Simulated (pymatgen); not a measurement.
# Simulated X-ray powder pattern of V₂Ga₅

V₂Ga₅ (space group P4/mbm, No. 127); a = 8.968 Å and c = 2.693 Å. The X-ray powder pattern was calculated from the crystal structure from 10° to 55° for X-rays of 1.2398 Å (kinematic theory, neutral, spherical atoms, the atoms at rest). Lines under 1 % of the strongest are left out.

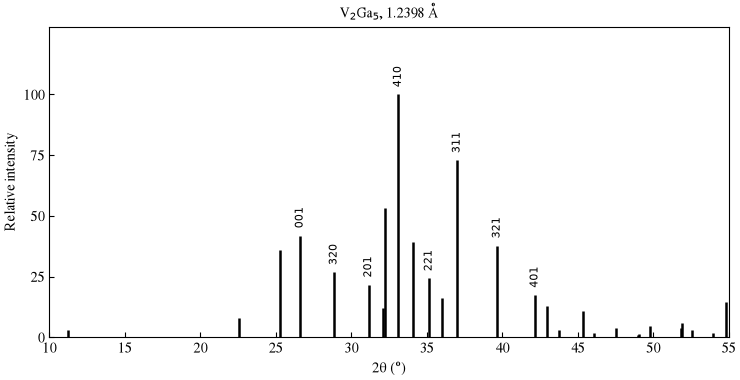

The strongest line is (410) at 2θ = 33.12°, which by Bragg's law belongs to a spacing of 2.175 Å. The next strongest, (311) at 37.02°, reaches 73 % of it. The first line, (110) at 11.22°, comes from the widest-spaced planes that reflect noticeably, 6.341 Å apart. (400) and (211) lie only 0.09° apart near 32.1°, so a laboratory diffractometer would show them as one peak.

The nine strongest lines:

| 2θ (°) | d (Å) | hkl | planes | relative intensity |
| --- | --- | --- | --- | --- |
| 25.25 | 2.836 | 310 | 8 | 36 |
| 26.62 | 2.693 | 001 | 2 | 42 |
| 28.86 | 2.487 | 320 | 8 | 27 |
| 32.19 | 2.236 | 211 | 16 | 53 |
| 33.12 | 2.175 | 410 | 8 | 100 |
| 34.11 | 2.114 | 330 | 4 | 39 |
| 35.16 | 2.053 | 221 | 8 | 24 |
| 37.02 | 1.953 | 311 | 16 | 73 |
| 39.66 | 1.827 | 321 | 16 | 38 |

Cost of the run (pymatgen, X-ray powder pattern, V2Ga5): 1.9 s of wall time on 1 thread of Intel Xeon Platinum 8488C (Sapphire Rapids), shared host.
